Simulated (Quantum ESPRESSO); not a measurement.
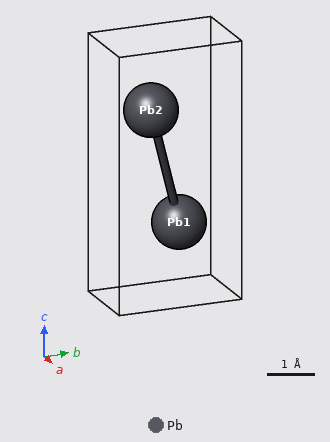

Figure 1. The structure (ball-and-stick view of the cell of the calculation, seen slightly off an axis; atoms are numbered from 1 in the order of the input). An atom can appear more than once, as a periodic image.

**Fields calculation, with input and output: Pb**

- system: Pb (P-1, 2 atoms in the cell)
- method: Kohn-Sham DFT of a periodic cell, PBEsol, PseudoDojo 0.4.1 SR LDA standard, no spin polarisation (Quantum ESPRESSO 7.5)

The structure derives from an entry of the Crystallography Open Database.

## Input file
```
&CONTROL
  calculation = 'scf'
  prefix = 'pwscf'
  outdir = './tmp'
  pseudo_dir = './pseudo'
  tprnfor = .true.
  tstress = .true.
  disk_io = 'low'
/
&SYSTEM
  ibrav = 0
  nat = 2
  ntyp = 1
  ecutwfc = 56
  nbnd = 21
  input_dft = 'pbesol'
  occupations = 'smearing'
  smearing = 'mv'
  degauss = 0.00367493
/
&ELECTRONS
  conv_thr = 4d-10
  electron_maxstep = 120
  mixing_beta = 0.5
/
ATOMIC_SPECIES
Pb   207.2000 Pb.upf
CELL_PARAMETERS angstrom
   3.4800006900    0.0000000000    0.0000000000
  -1.7400003500    3.0137690000    0.0000000000
   0.0000000000    0.0000000000    5.5900000000
ATOMIC_POSITIONS crystal
Pb     0.3220077600    0.6593222400    0.2564666800
Pb     0.6779922400    0.3406777600    0.7435333200
K_POINTS automatic
9 9 5 0 0 0
```

## File pp_density.in
```
&INPUTPP
  prefix = 'pwscf'
  outdir = './tmp'
  filplot = 'density.dat'
  plot_num = 0
/
&PLOT
  nfile = 1
  filepp(1) = 'density.dat'
  iflag = 3
  output_format = 6
  fileout = 'density.cube'
/
```

## File pp_potential.in
```
&INPUTPP
  prefix = 'pwscf'
  outdir = './tmp'
  filplot = 'potential.dat'
  plot_num = 11
/
&PLOT
  nfile = 1
  filepp(1) = 'potential.dat'
  iflag = 3
  output_format = 6
  fileout = 'potential.cube'
/
```

## File pp_elf.in
```
&INPUTPP
  prefix = 'pwscf'
  outdir = './tmp'
  filplot = 'elf.dat'
  plot_num = 8
/
&PLOT
  nfile = 1
  filepp(1) = 'elf.dat'
  iflag = 3
  output_format = 6
  fileout = 'elf.cube'
/
```

## File pp_potential_ks.in
```
&INPUTPP
  prefix = 'pwscf'
  outdir = './tmp'
  filplot = 'potential_ks.dat'
  plot_num = 1
/
&PLOT
  nfile = 1
  filepp(1) = 'potential_ks.dat'
  iflag = 3
  output_format = 6
  fileout = 'potential_ks.cube'
/
```

Run on 1 thread of AMD EPYC (Zen 5), 16 GiB of memory available, shared host.

Launch command:
```bash
OMP_NUM_THREADS=1 pw.x -in pw.in > pw.out
OMP_NUM_THREADS=1 pp.x -in pp_density.in > pp_density.out
OMP_NUM_THREADS=1 pp.x -in pp_potential.in > pp_potential.out
OMP_NUM_THREADS=1 pp.x -in pp_elf.in > pp_elf.out
OMP_NUM_THREADS=1 pp.x -in pp_potential_ks.in > pp_potential_ks.out
```

## What the program printed
```
This program is part of the open-source Quantum ESPRESSO suite
     for quantum simulation of materials; please cite
         "P. Giannozzi et al., J. Phys.:Condens. Matter 21 395502 (2009);
         "P. Giannozzi et al., J. Phys.:Condens. Matter 29 465901 (2017);
         "P. Giannozzi et al., J. Chem. Phys. 152 154105 (2020);
          URL
     in publications or presentations arising from this work. More details at

     IMPORTANT: XC functional enforced from input :
     Exchange-correlation= PBESOL
                           (   1   4  10   8   0   0   0)
     Any further DFT definition will be discarded
     Please, verify this is what you really want

     Message from routine setup:
     using ibrav=0 with symmetry is DISCOURAGED, use correct ibrav instead

     G-vector sticks info
     --------------------
     sticks:   dense  smooth     PW     G-vecs:    dense   smooth      PW
     Sum         673     673    199                22467    22467    3669

     Using Slab Decomposition

     bravais-lattice index     =            0
     lattice parameter (alat)  =       6.5762  a.u.
     unit-cell volume          =     395.6377 (a.u.)^3
     number of atoms/cell      =            2
     number of atomic types    =            1
     number of electrons       =        28.00
     number of Kohn-Sham states=           21
     kinetic-energy cutoff     =      56.0000  Ry
     charge density cutoff     =     224.0000  Ry
     scf convergence threshold =      4.0E-10
     mixing beta               =       0.5000
     number of iterations used =            8  plain     mixing
     Exchange-correlation= PBESOL
                           (   1   4  10   8   0   0   0)

     celldm(1)=   6.576248  celldm(2)=   0.000000  celldm(3)=   0.000000
     celldm(4)=   0.000000  celldm(5)=   0.000000  celldm(6)=   0.000000

     crystal axes: (cart. coord. in units of alat)
               a(1) = (   1.000000   0.000000   0.000000 )
               a(2) = (  -0.500000   0.866025   0.000000 )
               a(3) = (   0.000000   0.000000   1.606322 )

     reciprocal axes: (cart. coord. in units 2 pi/alat)
               b(1) = (  1.000000  0.577350 -0.000000 )
               b(2) = (  0.000000  1.154701  0.000000 )
               b(3) = (  0.000000 -0.000000  0.622540 )

     PseudoPot. # 1 for Pb read from file:
     Pb.upf
     Pseudo is Norm-conserving + core correction, Zval = 14.0
     Generated using ONCVPSP code by D. R. Hamann
     Using radial grid of 1638 points,  6 beta functions with:
                l(1) =   0
                l(2) =   0
                l(3) =   1
                l(4) =   1
                l(5) =   2
                l(6) =   2

     atomic species   valence    mass     pseudopotential
     Pb               14.00   207.20000     Pb( 1.00)

      2 Sym. Ops., with inversion, found

   Cartesian axes

     site n.     atom                  positions (alat units)
         1        Pb     tau(   1) = (  -0.0076534   0.5709898   0.4119679  )
         2        Pb     tau(   2) = (   0.5076534   0.2950356   1.1943536  )

     number of k points=   203  Marzari-Vanderbilt smearing, width (Ry)=  0.0037

     Number of k-points >= 100: set verbosity='high' to print them.

     Dense  grid:    22467 G-vectors     FFT dimensions: (  32,  32,  54)

     Initial potential from superposition of free atoms

     starting charge      27.9967, renormalised to      28.0000
     Starting wfcs are   18 randomized atomic wfcs +    3 random wfcs

     Self-consistent Calculation

     iteration #  1     ecut=    56.00 Ry     beta= 0.50
     Davidson diagonalization with overlap
     ethr =  1.00E-02,  avg # of iterations =  5.2

     Threshold (ethr) on eigenvalues was too large:
     Diagonalizing with lowered threshold

     Davidson diagonalization with overlap
     c_bands:  1 eigenvalues not converged
     c_bands:  1 eigenvalues not converged
     c_bands:  1 eigenvalues not converged
     ethr =  1.37E-05,  avg # of iterations =  7.2

     total energy              =    -281.20359428 Ry
     estimated scf accuracy    <       0.00382643 Ry

     iteration #  2     ecut=    56.00 Ry     beta= 0.50
     Davidson diagonalization with overlap
     ethr =  1.37E-05,  avg # of iterations =  1.1

     total energy              =    -281.20379322 Ry
     estimated scf accuracy    <       0.00055674 Ry

     iteration #  3     ecut=    56.00 Ry     beta= 0.50
     Davidson diagonalization with overlap
     ethr =  1.99E-06,  avg # of iterations =  2.8

     total energy              =    -281.20381758 Ry
     estimated scf accuracy    <       0.00011117 Ry

     iteration #  4     ecut=    56.00 Ry     beta= 0.50
     Davidson diagonalization with overlap
     ethr =  3.97E-07,  avg # of iterations =  2.0

     total energy              =    -281.20383719 Ry
     estimated scf accuracy    <       0.00001611 Ry

     iteration #  5     ecut=    56.00 Ry     beta= 0.50
     Davidson diagonalization with overlap
     ethr =  5.75E-08,  avg # of iterations =  1.1

     total energy              =    -281.20383919 Ry
     estimated scf accuracy    <       0.00000018 Ry

     iteration #  6     ecut=    56.00 Ry     beta= 0.50
     Davidson diagonalization with overlap
     ethr =  6.26E-10,  avg # of iterations =  3.5

     total energy              =    -281.20383929 Ry
     estimated scf accuracy    <       0.00000002 Ry

     iteration #  7     ecut=    56.00 Ry     beta= 0.50
     Davidson diagonalization with overlap
     ethr =  8.92E-11,  avg # of iterations =  2.0

     total energy              =    -281.20383929 Ry
     estimated scf accuracy    <          3.6E-09 Ry

     iteration #  8     ecut=    56.00 Ry     beta= 0.50
     Davidson diagonalization with overlap
     ethr =  1.27E-11,  avg # of iterations =  1.7

     End of self-consistent calculation

     Number of k-points >= 100: set verbosity='high' to print the bands.

     the Fermi energy is    11.7361 ev

!    total energy              =    -281.20383929 Ry
     estimated scf accuracy    <          5.9E-11 Ry
     smearing contrib. (-TS)   =      -0.00004599 Ry
     internal energy E=F+TS    =    -281.20379330 Ry

     The total energy is F=E-TS. E is the sum of the following terms:
     one-electron contribution =     -57.16518501 Ry
     hartree contribution      =      49.37863743 Ry
     xc contribution           =     -79.23031576 Ry
     ewald contribution        =    -194.18692997 Ry

     convergence has been achieved in   8 iterations

     Forces acting on atoms (cartesian axes, Ry/au):

     atom    1 type  1   force =     0.00069430    0.00048438   -0.00401166
     atom    2 type  1   force =    -0.00069430   -0.00048438    0.00401166

     Total force =     0.005798     Total SCF correction =     0.000027

     Computing stress (Cartesian axis) and pressure

          total   stress  (Ry/bohr**3)                   (kbar)     P=       10.76
  -0.00002028   0.00000439  -0.00000972           -2.98        0.65       -1.43
   0.00000439  -0.00002345   0.00000020            0.65       -3.45        0.03
  -0.00000972   0.00000020   0.00026327           -1.43        0.03       38.73

=------------------------------------------------------------------------------=
   JOB DONE.
=------------------------------------------------------------------------------=
```

## File pp_potential.out
```
This program is part of the open-source Quantum ESPRESSO suite
     for quantum simulation of materials; please cite
         "P. Giannozzi et al., J. Phys.:Condens. Matter 21 395502 (2009);
         "P. Giannozzi et al., J. Phys.:Condens. Matter 29 465901 (2017);
         "P. Giannozzi et al., J. Chem. Phys. 152 154105 (2020);
          URL
     in publications or presentations arising from this work. More details at

     ./tmp/pwscf.save/

     IMPORTANT: XC functional enforced from input :
     Exchange-correlation= PBESOL
                           (   1   4  10   8   0   0   0)
     Any further DFT definition will be discarded
     Please, verify this is what you really want

     G-vector sticks info
     --------------------
     sticks:   dense  smooth     PW     G-vecs:    dense   smooth      PW
     Sum         673     673    199                22467    22467    3669

     Using Slab Decomposition

     Calling punch_plot, plot_num =  11
     Writing data to file  potential.dat
     Reading data from file  potential.dat

     Writing data to be plotted to file potential.cube
     Plot Type: 3D                     Output format: Gaussian cube

=------------------------------------------------------------------------------=
   JOB DONE.
=------------------------------------------------------------------------------=
```

## File pp_elf.out
```
This program is part of the open-source Quantum ESPRESSO suite
     for quantum simulation of materials; please cite
         "P. Giannozzi et al., J. Phys.:Condens. Matter 21 395502 (2009);
         "P. Giannozzi et al., J. Phys.:Condens. Matter 29 465901 (2017);
         "P. Giannozzi et al., J. Chem. Phys. 152 154105 (2020);
          URL
     in publications or presentations arising from this work. More details at

     ./tmp/pwscf.save/

     IMPORTANT: XC functional enforced from input :
     Exchange-correlation= PBESOL
                           (   1   4  10   8   0   0   0)
     Any further DFT definition will be discarded
     Please, verify this is what you really want

     G-vector sticks info
     --------------------
     sticks:   dense  smooth     PW     G-vecs:    dense   smooth      PW
     Sum         673     673    199                22467    22467    3669

     Using Slab Decomposition

     Calling punch_plot, plot_num =   8
     Message from routine do_elf_kin:
     elf/kin + US not fully implemented
     Writing data to file  elf.dat
     Reading data from file  elf.dat

     Writing data to be plotted to file elf.cube
     Plot Type: 3D                     Output format: Gaussian cube

=------------------------------------------------------------------------------=
   JOB DONE.
=------------------------------------------------------------------------------=
```

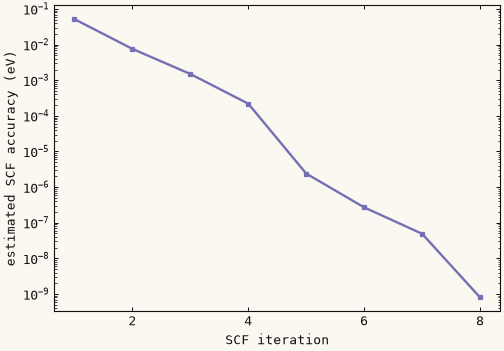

Figure 2. Convergence of the self-consistent field: estimated SCF accuracy against the iteration. The field takes 8 iterations in all.

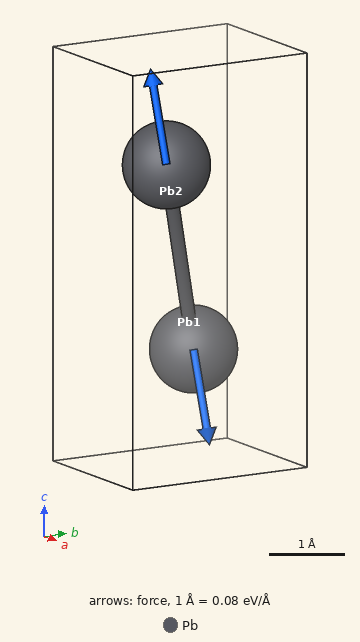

Figure 3. Forces on the atoms as blue arrows (ball-and-stick view of the cell of the calculation, seen slightly off an axis; atoms are numbered from 1 in the order of the input). The largest act on Pb1, Pb2 (0.11 eV/Å). The geometry is not a stationary point of this energy.

## Results in brief

- outcome: converged
- space group (tolerance 0.01 Å): P-1 (2)
- electrons treated: 28
- free energy: −3825.9731 eV
- Fermi energy: 11.736 eV
- gap on the k-point mesh: none (metallic)
- pressure: 1.08 GPa
- largest force (length of the vector): 0.105 eV/Å
- wall time: 75 s
- peak memory: 0.23 GiB

## Notes

Further notes kept with the run: potentials made for another functional. Points of doubt noted for this run: potentials made for another functional. Spin–orbit coupling is left out, which matters for Pb.
